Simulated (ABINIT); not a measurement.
# A GW chain in ABINIT: AgBr (Fm-3m), part 2 of 3

Aim: the G0W0 gap of AgBr (Fm-3m) on LDA, step by step.

ABINIT 10.8.3; LDA and many-body steps on it, plane waves. Known limits of the many-body steps: not at the basis limit; d shell near the gap, gap tends to lie low; no spin-orbit coupling; coarse k mesh.

So far. Step 2 (Ground state): The gap is indirect, with the least direct gap 1.93 eV higher.

The database entry behind the starting cell differs from later determinations by our own check (about 0.6 % short of the room-temperature cell), so it need not match the best structure at ambient conditions.

### Step 3. Bands along the symmetry lines

Level of this step: DFT, LDA, plane waves, norm-conserving pseudopotentials (ABINIT).

The cheap functional maps the bands first; the places of the edges decide which points the dearer methods must see.

Input file run.abi:

```
acell 3*1.0 Angstrom
rprim 
  -0.000000000000 2.870150000000 2.870150000000
  2.870150000000 0.000000000000 2.870150000000
  2.870150000000 2.870150000000 0.000000000000
ntypat 2
znucl 47 35
natom 2
typat 1 2
xred 
  0.000000000000 0.000000000000 0.000000000000
  0.500000000000 0.500000000000 0.500000000000
pp_dirpath "pseudos"
pseudos "Ag.upf, Br.upf"
ecut 39
iscf -2
irdden 1
kptopt 0
nkpt 50
kpt 
  0.00000000 0.00000000 0.00000000
  0.06250000 0.00000000 0.06250000
  0.12500000 0.00000000 0.12500000
  0.18750000 0.00000000 0.18750000
  0.25000000 0.00000000 0.25000000
  0.31250000 0.00000000 0.31250000
  0.37500000 0.00000000 0.37500000
  0.43750000 0.00000000 0.43750000
  0.50000000 0.00000000 0.50000000
  0.51562500 0.03125000 0.51562500
  0.53125000 0.06250000 0.53125000
  0.54687500 0.09375000 0.54687500
  0.56250000 0.12500000 0.56250000
  0.57812500 0.15625000 0.57812500
  0.59375000 0.18750000 0.59375000
  0.60937500 0.21875000 0.60937500
  0.62500000 0.25000000 0.62500000
  0.37500000 0.37500000 0.75000000
  0.32812500 0.32812500 0.65625000
  0.28125000 0.28125000 0.56250000
  0.23437500 0.23437500 0.46875000
  0.18750000 0.18750000 0.37500000
  0.14062500 0.14062500 0.28125000
  0.09375000 0.09375000 0.18750000
  0.04687500 0.04687500 0.09375000
  0.00000000 0.00000000 0.00000000
  0.06250000 0.06250000 0.06250000
  0.12500000 0.12500000 0.12500000
  0.18750000 0.18750000 0.18750000
  0.25000000 0.25000000 0.25000000
  0.31250000 0.31250000 0.31250000
  0.37500000 0.37500000 0.37500000
  0.43750000 0.43750000 0.43750000
  0.50000000 0.50000000 0.50000000
  0.50000000 0.46875000 0.53125000
  0.50000000 0.43750000 0.56250000
  0.50000000 0.40625000 0.59375000
  0.50000000 0.37500000 0.62500000
  0.50000000 0.34375000 0.65625000
  0.50000000 0.31250000 0.68750000
  0.50000000 0.28125000 0.71875000
  0.50000000 0.25000000 0.75000000
  0.50000000 0.21875000 0.71875000
  0.50000000 0.18750000 0.68750000
  0.50000000 0.15625000 0.65625000
  0.50000000 0.12500000 0.62500000
  0.50000000 0.09375000 0.59375000
  0.50000000 0.06250000 0.56250000
  0.50000000 0.03125000 0.53125000
  0.50000000 0.00000000 0.50000000
istwfk *1
nband 20
nbdbuf 2
tolwfr 1e-08
nstep 40
prtwf 0
prtvol 0
indata_prefix "in"
outdata_prefix "out"
tmpdata_prefix "tmp"
```

The run is started by

```
$ OMP_NUM_THREADS=1 mpirun -n 8 abinit run.abi > log
```

Numbers of over 12 decimals in the logs are rounded to 6 here.

The log of the run:

```text
.Version 10.8.3 of ABINIT. v10.8.2 released Aug 2026.

 Symmetries : space group Fm -3 m (#225); Bravais cF (face-center cubic)
[... echo of the input left out ...]
== DATASET  1 ==================================================================
-   mpi_nproc: 8, omp_nthreads: 1 (-1 if OMP is not activated)

--- !DatasetInfo
iteration_state: {dtset: 1, }
dimensions: {natom: 2, nkpt: 50, mband: 20, nsppol: 1, nspinor: 1, nspden: 1, mpw: 3729, }
cutoff_energies: {ecut:  39.0, pawecutdg:  -1.0, }
electrons: {nelect:   2.60000000E+01, charge:   0.00000000E+00, occopt:   1.00000000E+00, tsmear:   1.00000000E-02, }

 Real(R)+Recip(G) space primitive vectors, cartesian coordinates (Bohr,Bohr^-1):
 R(1)=  0.0000000  5.4237974  5.4237974  G(1)= -0.0921863  0.0921863  0.0921863
 R(2)=  5.4237974  0.0000000  5.4237974  G(2)=  0.0921863 -0.0921863  0.0921863
 R(3)=  5.4237974  5.4237974  0.0000000  G(3)=  0.0921863  0.0921863 -0.0921863
 Unit cell volume ucvol=  3.1910998E+02 bohr^3
 Angles (23,13,12)=  6.00000000E+01  6.00000000E+01  6.00000000E+01 degrees

 getcut: wavevector=  0.0000  0.0000  0.0000  ngfft=  45  45  45
         ecut(hartree)=     39.000   => boxcut(ratio)=   2.04050

--- Pseudopotential description ------------------------------------------------
- Ag Generated using ONCVPSP code by D. R. Hamann
- 47.00000  19.00000  180309                  znucl, zion, pspdat
12 -1012 2 -1 1484                            pspcod,pspxc,lmax,lloc,mmax
     nproj     2     2     2
  pspatm : epsatm=   27.75151743
         --- l  ekb(1:nproj) -->
             0    9.563916   -0.377404
             1    3.385278   -0.142579
             2   -1.707172   -0.417657
 pspatm: atomic psp has been read  and splines computed

- Br Generated using ONCVPSP code by D. R. Hamann
- 35.00000   7.00000  180309                  znucl, zion, pspdat
12 -1012 2 -1 1084                            pspcod,pspxc,lmax,lloc,mmax
     nproj     2     2     2
  pspatm : epsatm=   10.24179696
         --- l  ekb(1:nproj) -->
[...]
pspatm: atomic psp has been read  and splines computed

--------------------------------------------------------------------------------

================================================================================
 prteigrs : about to open file out_EIG
 Non-SCF case, kpt    1 (  0.00000  0.00000  0.00000), residuals and eigenvalues=
  8.80E-09  6.97E-10  2.48E-09  3.08E-09  4.10E-09  2.97E-09  9.29E-09  6.08E-09
  5.09E-09  9.47E-09  1.28E-09  1.82E-09  7.78E-09  3.34E-09  2.45E-09  3.99E-09
  9.08E-09  4.96E-09  6.77E-09  6.92E-09
 -3.1357E+00 -1.7977E+00 -1.7977E+00 -1.7977E+00 -3.8450E-01  6.7019E-02
  6.7019E-02  6.7048E-02  6.7048E-02  6.7048E-02  1.0100E-01  1.0100E-01
  1.0100E-01  1.8573E-01  5.3415E-01  5.3415E-01  5.3415E-01  5.7336E-01
  5.9554E-01  5.9554E-01
 Non-SCF case, kpt    2 (  0.06250  0.00000  0.06250), residuals and eigenvalues=
[...]
5.9636E-01  6.0959E-01
 Non-SCF case, kpt    3 (  0.12500  0.00000  0.12500), residuals and eigenvalues=
[...]
2.50E-09  8.93E-09  6.09E-05  3.50E-04
[...]
6.3803E-01  6.4110E-01
[...]
Non-SCF case, kpt   49 (  0.50000  0.03125  0.53125), residuals and eigenvalues=
[...]
7.1844E-01  7.2211E-01
 Non-SCF case, kpt   50 (  0.50000  0.00000  0.50000), residuals and eigenvalues=
[...]
5.6557E-02  6.6951E-02  6.6951E-02  7.3077E-02  8.2605E-02  8.2605E-02
  8.5927E-02  2.2132E-01  4.2691E-01  4.9670E-01  5.6871E-01  5.6871E-01
  7.2205E-01  7.2284E-01

--- !ResultsGS
iteration_state: {dtset: 1, }
comment   : Summary of ground state results
lattice_vectors:
- [ -0.0000000,   5.4237974,   5.4237974, ]
- [  5.4237974,   0.0000000,   5.4237974, ]
- [  5.4237974,   5.4237974,   0.0000000, ]
lattice_lengths: [   7.67041,    7.67041,    7.67041, ]
lattice_angles: [ 60.000,  60.000,  60.000, ] # degrees, (23, 13, 12)
lattice_volume:   3.1910998E+02
convergence: {deltae:  0.000E+00, res2:  0.000E+00, residm:  9.919E-09, diffor:  0.000E+00, }
etotal    :  -1.70784725E+02
entropy   :   0.00000000E+00
fermie    :   1.71975809E-01
cartesian_stress_tensor: null
pressure_GPa: null
xred      :
- [  0.0000E+00,   0.0000E+00,   0.0000E+00, Ag]
- [  5.0000E-01,   5.0000E-01,   5.0000E-01, Br]
cartesian_forces: null
force_length_stats: {min: null, max: null, mean: null, }

 Integrated electronic density in atomic spheres:
 ------------------------------------------------
 Atom  Sphere_radius  Integrated_density
[...]
================================================================================

 ----iterations are completed or convergence reached----

 Mean square residual over all n,k,spin=   46.574E-10; max=  99.187E-10
 reduced coordinates (array xred) for    2 atoms
       0.000000000000      0.000000000000      0.000000000000
       0.500000000000      0.500000000000      0.500000000000

 cartesian coordinates (angstrom) at end:
[...]
length scales=  1.889726125908  1.889726125908  1.889726125908 bohr
              =  1.000000000000  1.000000000000  1.000000000000 angstroms
 prteigrs : about to open file out_EIG
 Eigenvalues (hartree) for nkpt=  50  k points:
 kpt#   1, nband= 20, wtk=  1.00000, kpt=  0.0000  0.0000  0.0000 (reduced coord)
[...]
kpt#   2, nband= 20, wtk=  1.00000, kpt=  0.0625  0.0000  0.0625 (reduced coord)
[...]
kpt#   3, nband= 20, wtk=  1.00000, kpt=  0.1250  0.0000  0.1250 (reduced coord)
[...]
kpt#  49, nband= 20, wtk=  1.00000, kpt=  0.5000  0.0313  0.5313 (reduced coord)
[...]
0.56257    0.57017    0.71844    0.72211
 kpt#  50, nband= 20, wtk=  1.00000, kpt=  0.5000  0.0000  0.5000 (reduced coord)
  -3.13571   -1.79775   -1.79772   -1.79772   -0.36673    0.01256    0.05656    0.06695
   0.06695    0.07308    0.08261    0.08261    0.08593    0.22132    0.42691    0.49670
   0.56871    0.56871    0.72205    0.72284

== END DATASET(S) ==============================================================
================================================================================

 -outvars: echo values of variables after computation  --------
            nband          20
             nkpt          50
          spgroup         225
 [... the other variables as echoed above ...]

 Calculation completed.
```

Wall time 12 s (8 MPI ranks of Arm Neoverse V1, shared host); peak memory 0.54 GiB; 96 s of CPU time.

This step gave:

| Property | Result |
| --- | --- |
| gap | 0.3742 eV |
| k of the valence top | 0.5, 0.5, 0.5 |
| k of the conduction bottom | 0, 0, 0 |
| least direct gap | 2.306 eV |

The gap is 0.374 eV, as in the run before at this level.

The electronic bands at the labelled points (eV, zero at the top of the highest filled band):

| point | band 10 | band 11 | band 12 | band 13 | band 14 | band 15 | band 16 | band 17 |
| --- | --- | --- | --- | --- | --- | --- | --- | --- |
| Γ | -2.86 | -1.93 | -1.93 | -1.93 | 0.37 | 9.86 | 9.86 | 9.86 |
| X | -2.69 | -2.43 | -2.43 | -2.34 | 1.34 | 6.94 | 8.84 | 10.80 |
| U | -2.48 | -2.26 | -2.08 | -1.23 | 2.74 | 6.67 | 8.05 | 8.99 |
| jump to K | -2.48 | -2.26 | -2.08 | -1.23 | 2.74 | 6.67 | 8.05 | 8.99 |
| Γ | -2.86 | -1.93 | -1.93 | -1.93 | 0.37 | 9.86 | 9.86 | 9.86 |
| L | -2.54 | -2.20 | 0.00 | 0.00 | 3.50 | 6.37 | 6.59 | 6.59 |
| W | -2.43 | -2.33 | -2.33 | -1.60 | 3.60 | 6.92 | 7.51 | 7.51 |
| X | -2.69 | -2.43 | -2.43 | -2.34 | 1.34 | 6.94 | 8.84 | 10.80 |

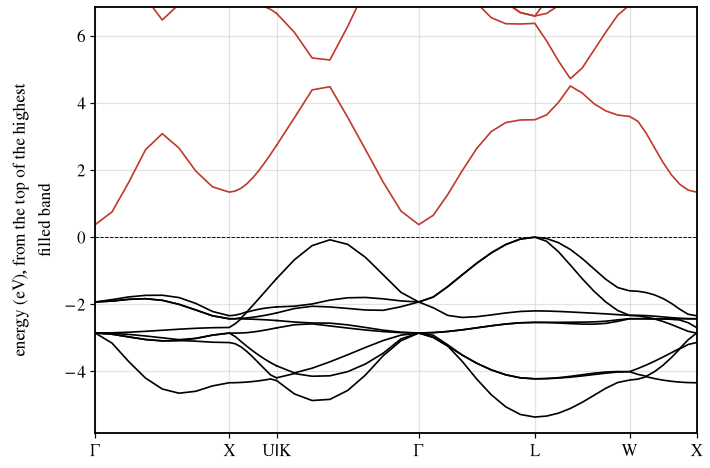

Electronic bands along the path; lines of filled and empty bands in two colours.

### Step 4. Empty states on the mesh, 4×4×4 mesh, 76 bands

The sums over transitions need many empty states on a uniform mesh; this step solves for them.

Input file run.abi:

```
acell 3*1.0 Angstrom
rprim 
  -0.000000000000 2.870150000000 2.870150000000
  2.870150000000 0.000000000000 2.870150000000
  2.870150000000 2.870150000000 0.000000000000
ntypat 2
znucl 47 35
natom 2
typat 1 2
xred 
  0.000000000000 0.000000000000 0.000000000000
  0.500000000000 0.500000000000 0.500000000000
pp_dirpath "pseudos"
pseudos "Ag.upf, Br.upf"
ecut 39
ngkpt 4 4 4
nshiftk 1
shiftk 0 0 0
kptopt 1
chksymbreak 0
iscf -2
irdden 1
istwfk *1
nband 76
nbdbuf 6
tolwfr 1e-09
nstep 60
prtvol 0
indata_prefix "in"
outdata_prefix "out"
tmpdata_prefix "tmp"
```

The log of the run:

```text
.Version 10.8.3 of ABINIT. v10.8.2 released Aug 2026.

 Symmetries : space group Fm -3 m (#225); Bravais cF (face-center cubic)
[... echo of the input left out ...]
== DATASET  1 ==================================================================
-   mpi_nproc: 8, omp_nthreads: 1 (-1 if OMP is not activated)

--- !DatasetInfo
iteration_state: {dtset: 1, }
dimensions: {natom: 2, nkpt: 8, mband: 76, nsppol: 1, nspinor: 1, nspden: 1, mpw: 3727, }
cutoff_energies: {ecut:  39.0, pawecutdg:  -1.0, }
electrons: {nelect:   2.60000000E+01, charge:   0.00000000E+00, occopt:   1.00000000E+00, tsmear:   1.00000000E-02, }

 Real(R)+Recip(G) space primitive vectors, cartesian coordinates (Bohr,Bohr^-1):
 R(1)=  0.0000000  5.4237974  5.4237974  G(1)= -0.0921863  0.0921863  0.0921863
 R(2)=  5.4237974  0.0000000  5.4237974  G(2)=  0.0921863 -0.0921863  0.0921863
 R(3)=  5.4237974  5.4237974  0.0000000  G(3)=  0.0921863  0.0921863 -0.0921863
 Unit cell volume ucvol=  3.1910998E+02 bohr^3
 Angles (23,13,12)=  6.00000000E+01  6.00000000E+01  6.00000000E+01 degrees

 getcut: wavevector=  0.0000  0.0000  0.0000  ngfft=  45  45  45
         ecut(hartree)=     39.000   => boxcut(ratio)=   2.04050

--- Pseudopotential description ------------------------------------------------
- Ag Generated using ONCVPSP code by D. R. Hamann
- 47.00000  19.00000  180309                  znucl, zion, pspdat
12 -1012 2 -1 1484                            pspcod,pspxc,lmax,lloc,mmax
     nproj     2     2     2
  pspatm : epsatm=   27.75151743
         --- l  ekb(1:nproj) -->
             0    9.563916   -0.377404
             1    3.385278   -0.142579
             2   -1.707172   -0.417657
 pspatm: atomic psp has been read  and splines computed

- Br Generated using ONCVPSP code by D. R. Hamann
- 35.00000   7.00000  180309                  znucl, zion, pspdat
12 -1012 2 -1 1084                            pspcod,pspxc,lmax,lloc,mmax
     nproj     2     2     2
  pspatm : epsatm=   10.24179696
         --- l  ekb(1:nproj) -->
[...]
pspatm: atomic psp has been read  and splines computed

--------------------------------------------------------------------------------

================================================================================
 prteigrs : about to open file out_EIG
 Non-SCF case, kpt    1 (  0.00000  0.00000  0.00000), residuals and eigenvalues=
  8.82E-10  3.72E-10  3.15E-10  5.96E-10  7.42E-11  2.54E-10  1.95E-10  1.47E-10
  8.93E-11  2.08E-10  7.23E-11  1.32E-10  1.68E-10  2.05E-10  6.94E-11  2.32E-10
  7.40E-10  2.09E-10  6.30E-11  1.13E-10  6.99E-10  5.47E-11  1.42E-10  5.13E-10
[...]
1.18E-07  8.26E-07  4.26E-06  2.40E-05
 -3.1357E+00 -1.7977E+00 -1.7977E+00 -1.7977E+00 -3.8450E-01  6.7019E-02
  6.7019E-02  6.7048E-02  6.7048E-02  6.7048E-02  1.0100E-01  1.0100E-01
  1.0100E-01  1.8573E-01  5.3415E-01  5.3415E-01  5.3415E-01  5.7336E-01
[...]
1.9557E+00  1.9637E+00  1.9637E+00  1.9637E+00  2.0931E+00  2.0931E+00
  2.0931E+00  2.3503E+00  2.4425E+00  2.4425E+00  2.4425E+00  2.5788E+00
  2.5788E+00  2.6529E+00  2.6529E+00  2.6529E+00
 prteigrs : prtvol=0 or 1, do not print more k-points.

--- !ResultsGS
iteration_state: {dtset: 1, }
comment   : Summary of ground state results
lattice_vectors:
- [ -0.0000000,   5.4237974,   5.4237974, ]
- [  5.4237974,   0.0000000,   5.4237974, ]
- [  5.4237974,   5.4237974,   0.0000000, ]
lattice_lengths: [   7.67041,    7.67041,    7.67041, ]
lattice_angles: [ 60.000,  60.000,  60.000, ] # degrees, (23, 13, 12)
lattice_volume:   3.1910998E+02
convergence: {deltae:  0.000E+00, res2:  0.000E+00, residm:  9.994E-10, diffor:  0.000E+00, }
etotal    :  -1.70784725E+02
entropy   :   0.00000000E+00
fermie    :   1.71975809E-01
cartesian_stress_tensor: null
pressure_GPa: null
xred      :
- [  0.0000E+00,   0.0000E+00,   0.0000E+00, Ag]
- [  5.0000E-01,   5.0000E-01,   5.0000E-01, Br]
cartesian_forces: null
force_length_stats: {min: null, max: null, mean: null, }

 Integrated electronic density in atomic spheres:
 ------------------------------------------------
 Atom  Sphere_radius  Integrated_density
[...]
================================================================================

 ----iterations are completed or convergence reached----

 Mean square residual over all n,k,spin=   38.190E-11; max=  99.945E-11
 reduced coordinates (array xred) for    2 atoms
       0.000000000000      0.000000000000      0.000000000000
       0.500000000000      0.500000000000      0.500000000000

 cartesian coordinates (angstrom) at end:
    1      0.000000     0.000000     0.000000
    2      2.870150     2.870150     2.870150
 length scales=  1.889726125908  1.889726125908  1.889726125908 bohr
              =  1.000000000000  1.000000000000  1.000000000000 angstroms
 prteigrs : about to open file out_EIG
 Eigenvalues (hartree) for nkpt=   8  k points:
 kpt#   1, nband= 76, wtk=  0.01563, kpt=  0.0000  0.0000  0.0000 (reduced coord)
[...]
1.86239    1.86239    1.89445    1.89445    1.95575    1.96369    1.96369    1.96369
   2.09307    2.09307    2.09307    2.35026    2.44255    2.44255    2.44255    2.57876
   2.57876    2.65292    2.65292    2.65295
 prteigrs : prtvol=0 or 1, do not print more k-points.

== END DATASET(S) ==============================================================
================================================================================

 -outvars: echo values of variables after computation  --------
            nband          76
             nkpt           8
          spgroup         225
 [... the other variables as echoed above ...]

 Calculation completed.
```

It took 12 s on 8 MPI ranks; peak memory 0.54 GiB.

This step gave:

```yaml
gap: 0.3742 eV
k_of_the_valence_top: 0.5, 0, 0
k_of_the_conduction_bottom: 0, 0, 0
least_direct_gap: 2.306 eV
k_points_computed: 8
lowest_point_of_the_top_converged_band_above_the_valence_top: 58.2658 eV
```

On this mesh the gap is 0.374 eV.

### Step 5. Screening, 4×4×4 mesh, 70 bands, screening to 130.6 eV

The RPA dielectric matrix is built and inverted for each q.

This step: RPA screening on LDA, plane waves, norm-conserving pseudopotentials.

run.abi: that of step 4 with these lines changed.

```diff
@@ -20,10 +20,11 @@
 chksymbreak 0
-iscf -2
-irdden 1
 istwfk *1
-nband 76
-nbdbuf 6
-tolwfr 1e-09
-nstep 60
-prtvol 0
+occopt 1
+irdwfk 1
+optdriver 3
+nband 70
+ecuteps 4.8
+inclvkb 2
+awtr 1
+symchi 1
 indata_prefix "in"
```

The log of the run:

```text
.Version 10.8.3 of ABINIT. v10.8.2 released Aug 2026.

 Symmetries : space group Fm -3 m (#225); Bravais cF (face-center cubic)
[... echo of the input left out ...]
== DATASET  1 ==================================================================
-   mpi_nproc: 8, omp_nthreads: 1 (-1 if OMP is not activated)

--- !DatasetInfo
iteration_state: {dtset: 1, }
dimensions: {natom: 2, nkpt: 8, mband: 70, nsppol: 1, nspinor: 1, nspden: 1, mpw: 3727, }
cutoff_energies: {ecut:  39.0, pawecutdg:  -1.0, }
electrons: {nelect:   2.60000000E+01, charge:   0.00000000E+00, occopt:   1.00000000E+00, tsmear:   1.00000000E-02, }

 SCREENING: Calculation of the susceptibility and dielectric matrices

 Based on a program developped by R.W. Godby, V. Olevano, G. Onida, and L. Reining.
 Incorporated in ABINIT by V. Olevano, G.-M. Rignanese, and M. Torrent.
.Using double precision arithmetic ; gwpc =  8

[... cell and pseudopotentials left out ...]
--------------------------------------------------------------------------------

 ==== K-mesh for the wavefunctions ====
 Number of points in the irreducible wedge :     8
[... list of points left out ...]
 Together with 48 symmetry operations and time-reversal symmetry
 yields    64 points in the full Brillouin Zone.

 ==== Q-mesh for the screening function ====
 Number of points in the irreducible wedge :     8
[... list of points left out ...]
 Together with 48 symmetry operations and time-reversal symmetry
 yields    64 points in the full Brillouin Zone.

 setmesh: FFT mesh size selected  =    30x   30x   30
          total number of points  =        27000

 vcoul_init : cutoff-mode = AUXILIARY_FUNCTION
 q-points for optical limit:   1
     1)      0.000010    0.000020    0.000030

- screening: taking advantage of time-reversal symmetry
- Maximum band index for partially occupied states nbvw = 13
- Remaining bands to be divided among processors   nbcw = 57
- Number of bands treated by each node ~7

 Number of electrons calculated from density =   26.0000; Expected =   26.0000
 average of density, n =  0.081477
 r_s =    1.4310
 omega_plasma =   27.5342 [eV]

 calculating chi0 at frequencies [eV] :
  1    0.000000E+00    0.000000E+00
  2    0.000000E+00    2.753418E+01

--------------------------------------------------------------------------------
  q-point number  1        q = ( 0.000000, 0.000000, 0.000000) [r.l.u.]
--------------------------------------------------------------------------------
[... chi0 elements left out ...]
 For q-point:  0.000010 0.000020 0.000030
  dielectric constant =   7.7498
  dielectric constant without local fields =   8.2988

  Average fulfillment of the sum rule on Im[epsilon] for q-point    1 :     53.60  [%]
[... wings left out ...]
  q-point number  2        q = ( 0.250000, 0.000000, 0.000000) [r.l.u.]
--------------------------------------------------------------------------------
[... chi0 elements left out ...]
  Average fulfillment of the sum rule on Im[epsilon] for q-point    2 :     69.54  [%]

 [... 6 further q-points ...]
```

Elapsed: 13 s, on 8 MPI ranks; peak memory 1.3 GiB; 1.8 min of CPU time.

This step gave:

* ε∞ with local fields, on this mesh, along the program's q direction: 7.750
* the same without local fields: 8.299
* plasma frequency: 27.53 eV
* plane waves in the screening matrix: 169

Local fields lower ε∞ by 7 %. On a Γ-centred mesh this coarse the value itself is usually too large, while a short band sum pulls it down.

[end of part 2 of 3]

[Paths, hosts, dates, memory and timing lines, banners, echoed tables and standing remarks are left out of the program output.]

[Logs are printed without paths, hosts, clocks, repeated set-up lines and the standing remarks that a program may print on its own settings, such as how far it seeks lower states.]

[Runs of the session that timed out or met a known fault of the program may be left out.]

[Hosts, paths, dates, database ids (printed as entryN), source tags and the programs' standing remarks are cut or masked in the printed files.]

[G0W0 gaps are taken among the corrected bands and points alone; a level outside them can change the order at an edge.]

[Where the unnamed code stands beside ABINIT at settings called matched, ABINIT's density can come from a denser mesh and the files from another edition; pairs whose starting gaps differed by over 0.03 eV were left out, so agreement reads better than it is.]
